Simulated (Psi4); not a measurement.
# CAM-B3LYP/def2-SVPD run of SiHCl3 (trichlorosilane)

What is the vertical singlet–triplet gap of SiHCl3 (trichlorosilane) at CAM-B3LYP/def2-SVPD? 

Program for the calculation: Psi4 1.11.

2 further runs of the same task are left out: 1 that didn't finish, 1 set aside as unsound or not needed. Runs told in other sessions of the task aren't counted.

**What was measured.**

From NIST CCCBDB, for the gas: dipole moment 0.86 D.

The runs below are set against these values where they give the same quantity.

## (1) The structure to begin with

SiHCl3 has 5 atoms, charge 0, and is taken as a singlet. SMILES: `Cl[SiH](Cl)Cl`. The coordinates come from a PBE0-D4/def2-TZVP relaxation.

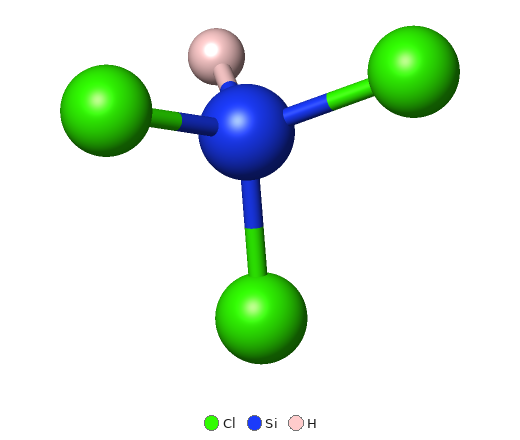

The structure, seen from a chosen angle (chlorine green, silicon blue, hydrogen pink).

## (2) A single-point energy at CAM-B3LYP/def2-SVPD

Input file run.py:

```python
import psi4

psi4.set_memory('2200 MB')
psi4.set_num_threads(1)
psi4.set_output_file('cl3hsi.out', False)

mol = psi4.geometry("""
0 1
Cl     1.690930    -0.571430     0.891880
Si    -0.081300    -0.012690     0.075440
Cl     0.017700     1.933700    -0.491290
Cl    -0.476020    -1.170520    -1.544190
H     -1.151310    -0.179060     1.068150
units angstrom
symmetry c1
no_reorient
no_com
""")

options = {'reference': 'rks', 'puream': True, 'e_convergence': 1e-09, 'd_convergence': 1e-08, 'scf_type': 'pk', 'dft_radial_points': 99, 'dft_spherical_points': 590}
psi4.set_options(options)

E = psi4.energy('cam-b3lyp/def2-SVPD', molecule=mol)
print(f'cam-b3lyp/def2-SVPD energy: {E:.10f} Eh')
```

Command:

```bash
$ python run.py
```

cl3hsi.out:

```text
[...]
  Running in c1 symmetry.
[...]
  Nuclear repulsion =  338.990847764318517
[...]
  Multiplicity = 1
[...]
  Nalpha       = 33
  Nbeta        = 33
[...]
    Number of basis functions: 113
[...]
   @RKS iter   1: -1670.34180869400757    6.62025e-02   2.49517e-03 ADIIS/DIIS
[...]
   @RKS iter   9: -1670.38020372592155   -4.86580e-11   8.05713e-09 DIIS
[...]
    Orbital Energies [Eh]
    ---------------------
    Doubly Occupied:
       1A   -101.609335     2A   -101.609326     3A   -101.609322
       4A    -66.319995     5A     -9.562547     6A     -9.562545
       7A     -9.562536     8A     -7.330248     9A     -7.330243
      10A     -7.330239    11A     -7.323870    12A     -7.323867
      13A     -7.323840    14A     -7.323835    15A     -7.323823
      16A     -7.323819    17A     -5.477274    18A     -3.841140
      19A     -3.841140    20A     -3.837512    21A     -0.969100
      22A     -0.928701    23A     -0.928700    24A     -0.633812
      25A     -0.509637    26A     -0.508854    27A     -0.508853
      28A     -0.436639    29A     -0.436638    30A     -0.413499
      31A     -0.413497    32A     -0.407380    33A     -0.398029
[...]
  @RKS Final Energy: -1670.38020372592155
   => Energetics <=
    Nuclear Repulsion Energy =            338.9908477643185165
    One-Electron Energy =               -2982.0576845920163578
    Two-Electron Energy =                1053.8494071118352622
    DFT Exchange-Correlation Energy =     -81.1627740100589818
    Empirical Dispersion Energy =           0.0000000000000000
    VV10 Nonlocal Energy =                  0.0000000000000000
    Total Energy =                      -1670.3802037259215467
[...]
 Multipole Moments:
 ------------------------------------------------------------------------------------
     Multipole            Electronic (a.u.)      Nuclear  (a.u.)        Total (a.u.)
 ------------------------------------------------------------------------------------
 L = 1.  Multiply by 2.5417464519 to convert [e a0] to [Debye]
 Dipole X            :        -35.5350690           35.2714736           -0.2635954
 Dipole Y            :         -5.5269978            5.4859316           -0.0410662
 Dipole Z            :         32.9687654          -32.7241794            0.2445860
 Magnitude           :                                                    0.3619272
[...]
```

The script printed:

```text
cam-b3lyp/def2-SVPD energy: -1670.3802037259 Eh
```

Wall time 14 s (1 thread of AMD EPYC 9R45 (Zen 5), shared host); peak memory 0.93 GiB.

## (3) The triplet: energy and gradient at UCAM-B3LYP/def2-SVPD

Input file job.json:

```json
{
  "schema_name": "qcschema_input",
  "schema_version": 1,
  "molecule": {
    "schema_name": "qcschema_molecule",
    "schema_version": 2,
    "symbols": ["Cl", "Si", "Cl", "Cl", "H"],
    "geometry": [3.1953946, -1.0798462, 1.68540894, -0.15363473, -0.02398062, 0.14256094, 0.03344815, 3.65416341, -0.92840355, -0.89954743, -2.21196222, -2.91809618, -2.17566058, -0.33837436, 2.01851096],
    "molecular_charge": 0,
    "molecular_multiplicity": 3,
    "fix_symmetry": "c1",
    "fix_com": true,
    "fix_orientation": true
  },
  "driver": "gradient",
  "model": {
    "method": "cam-b3lyp",
    "basis": "def2-SVPD"
  },
  "keywords": {
    "reference": "uks",
    "puream": true,
    "e_convergence": 1e-09,
    "d_convergence": 1e-08,
    "scf_type": "pk",
    "dft_radial_points": 99,
    "dft_spherical_points": 590,
    "maxiter": 100,
    "scf_properties": ["MAYER_INDICES", "MULLIKEN_CHARGES", "QUADRUPOLE"]
  }
}
```

Command:

```bash
$ psi4 --qcschema job.json -n 1 --memory 2200MB
```

stdout, cut to the lines that bear on the results:

```text
[...]
  Running in c1 symmetry.
[...]
  Nuclear repulsion =  338.990847856864434
[...]
  Multiplicity = 3
[...]
  Nalpha       = 34
  Nbeta        = 32
[...]
    Number of basis functions: 113
[...]
   @UKS iter   1: -1670.04372144896251    3.64289e-01   2.40913e-03 ADIIS/DIIS
[...]
   @UKS iter  22: -1670.08591443722162   -8.41283e-12   7.34880e-09 DIIS
[...]
   @S^2 Observed:                2.010845882E+00
[...]
  @UKS Final Energy: -1670.08591443722162
   => Energetics <=
    Nuclear Repulsion Energy =            338.9908478568644341
    One-Electron Energy =               -2981.8063156439734485
    Two-Electron Energy =                1053.8880364058582018
    DFT Exchange-Correlation Energy =     -81.1584830559709189
    Empirical Dispersion Energy =           0.0000000000000000
    VV10 Nonlocal Energy =                  0.0000000000000000
    Total Energy =                      -1670.0859144372216178
  UHF NO Occupations:
  HONO-2 :   32  A 1.9974661
  HONO-1 :   33  A 1.0000000
[...]
 Multipole Moments:
[...]
  Mulliken Charges: (a.u.)
   Center  Symbol    Alpha    Beta     Spin     Total
       1    CL     8.89460  8.50491  0.38969 -0.39951
       2    SI     6.69687  6.30120  0.39567  1.00193
       3    CL     8.89508  8.50395  0.39113 -0.39903
       4    CL     8.89460  8.50492  0.38968 -0.39951
       5     H     0.61885  0.18502  0.43383  0.19612
   Total alpha = 34.00000, Total beta = 32.00000, Total charge =  0.00000
  Mayer Bond Indices:
  Total Bond Index:
[...]
  -Total Gradient:
     Atom            X                  Y                   Z
    ------   -----------------  -----------------  -----------------
       1       -0.056888352113     0.025221437987    -0.047608021636
       2       -0.032074455079    -0.004854925242     0.029727157699
       3        0.011384959200    -0.077191970503     0.008857639310
       4        0.031509066603     0.049657181869     0.051765716434
       5        0.046072161643     0.007169374409    -0.042744406464
[...]
```

The result, in JSON:

```text
{
 "driver": "gradient",
 "model": {
  "method": "cam-b3lyp",
  "basis": "def2-SVPD"
 },
 "success": true,
 "return_result": [-0.056888352113336246, 0.025221437987226678, -0.04760802163616857, -0.032074455078798504, -0.004854925241794314, 0.029727157698557403, 0.011384959200221437, -0.07719197050286102, 0.00885763931019766, 0.03150906660270241, 0.04965718186943621, 0.05176571643407099, 0.04607216164283137, 0.007169374408934871, -0.042744406463989026],
 "properties": {
  "calcinfo_nbasis": 113,
  "calcinfo_nmo": 113,
  "calcinfo_nalpha": 34,
  "calcinfo_nbeta": 32,
  "calcinfo_natom": 5,
  "nuclear_repulsion_energy": 338.99084785686443,
  "return_energy": -1670.0859144372216,
  "return_gradient": [-0.056888352113336246, 0.025221437987226678, -0.04760802163616857, -0.032074455078798504, -0.004854925241794314, 0.029727157698557403, 0.011384959200221437, -0.07719197050286102, 0.00885763931019766, 0.03150906660270241, 0.04965718186943621, 0.05176571643407099, 0.04607216164283137, 0.007169374408934871, -0.042744406463989026],
  "scf_one_electron_energy": -2981.8063156439734,
  "scf_two_electron_energy": 1053.8880364058582,
  "scf_xc_energy": -81.15848305597092,
  "scf_dipole_moment": [-0.2388915298024017, -0.03598310774824398, 0.2213534226441709],
  "scf_total_energy": -1670.0859144372216,
  "scf_total_gradient": [-0.056888352113336246, 0.025221437987226678, -0.04760802163616857, -0.032074455078798504, -0.004854925241794314, 0.029727157698557403, 0.011384959200221437, -0.07719197050286102, 0.00885763931019766, 0.03150906660270241, 0.04965718186943621, 0.05176571643407099, 0.04607216164283137, 0.007169374408934871, -0.042744406463989026],
  "scf_iterations": 22
 }
}
```

Run time: 51 s. Hardware: 1 thread of AMD EPYC 9R45 (Zen 5), shared host; peak memory 0.93 GiB.

## (4) What came out

At CAM-B3LYP/def2-SVPD:

| quantity | value |
| --- | --- |
| singlet: total energy | -1670.38020 Eh |
| singlet: dipole moment | 0.92 D |
| singlet: HOMO energy | -10.83 eV |
| singlet: LUMO energy | 0.60 eV |
| singlet: HOMO–LUMO gap | 11.43 eV |
| triplet: total energy | -1670.08591 Eh |
| triplet: dipole moment | 0.83 D |
| triplet: HOMO energy (highest over α and β) | -3.25 eV |
| triplet: ⟨S²⟩ | 2.011 |
| triplet: largest force on an atom | 4.038 eV/Å |
| vertical energy of the triplet above the singlet | 8.008 eV |

What this shows: At this shape the triplet lies 8.01 eV (773 kJ/mol) above the singlet. At CAM-B3LYP/def2-SVPD: Experiment gives 0.86 D for the dipole moment (NIST CCCBDB), so the computed value is 0.06 D (7 %) too high. Mulliken charges (triplet) run from -0.40 on Cl1 to +1.00 on Si2; in a basis this large or diffuse they mean little.
